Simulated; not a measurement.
# Refractive index and extinction of Ga₂O₃

Ga₂O₃ (space group C2/m, No. 12), with a = 12.214 Å, b = 3.037 Å, c = 5.798 Å and β = 103.8°. The program computed the response with LDA, for independent particles, on a mesh of 8 × 8 × 6 k-points, with Gaussian lines of 0.17 eV full width. The curves follow from the dielectric function for the field along x.

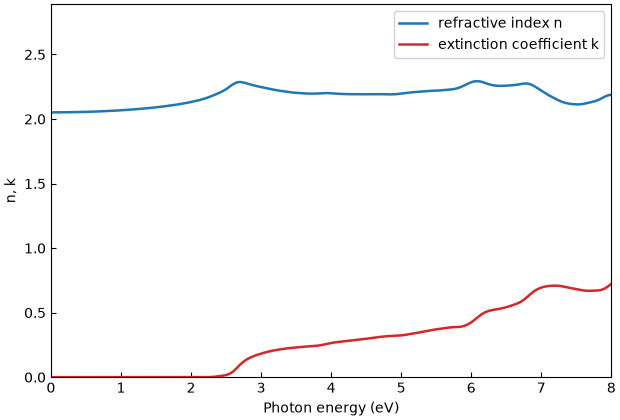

Far below the gap n is 2.05, and at 1 eV it has grown to 2.07. The smallest vertical gap on the mesh is 2.35 eV.

Small bumps, above all near the onset, can be left over from the k-mesh. Excitons are missing, so measured absorption is stronger near its onset. Local fields are left out too. The gap of LDA is as a rule too small: direct transitions that show just above it here may need more energy in the real crystal.

Cost of the run (SCF and optical response, LDA, Ga2O3, 10 atoms, k-mesh 8×8×4, cutoff 420 eV, dense mesh 8×8×6): 3 min of wall time on 4 threads of Arm Neoverse V1, shared host.
